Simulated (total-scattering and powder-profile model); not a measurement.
# Pair distribution function of NaFeAs

NaFeAs (space group P4/nmm, No. 129), with a = 3.877 Å and c = 7.322 Å (computed by DFT). G(r) = 4πr(ρ(r) − ρ₀) was simulated for X-rays from the atoms' positions and thermal motion, cut at Q = 24 Å⁻¹ as a measurement would be.

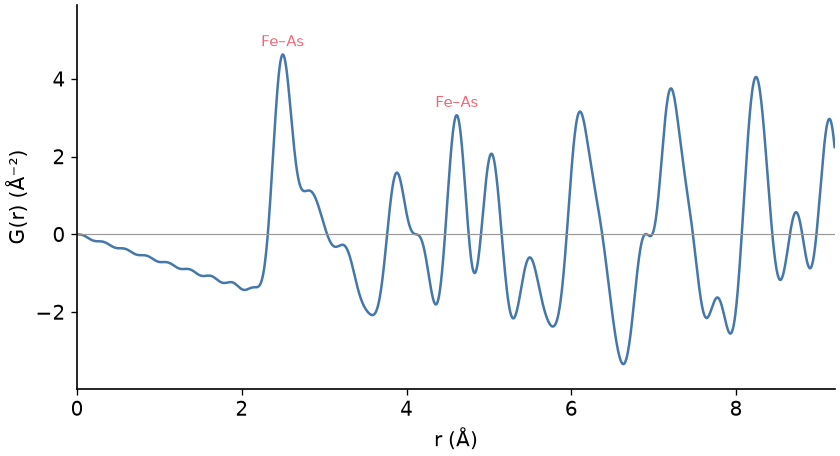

Fe–As pairs make the first peak, at 2.50 Å. In the structure Fe has four As neighbours at 2.49 Å. Fe–Fe pairs at 2.74 Å lie under the same peak or beside it. Next come Na–As pairs at 2.94 Å. With X-rays a pair counts by the product of its electrons: As–As weighs 9.0 times as much as Na–Na. Below the first distance there are no pairs, so G(r) falls along −4πρ₀r, here with ρ₀ = 0.055 atoms/Å³; the ripples on that line and between the peaks come from the cut at Q = 24 Å⁻¹.
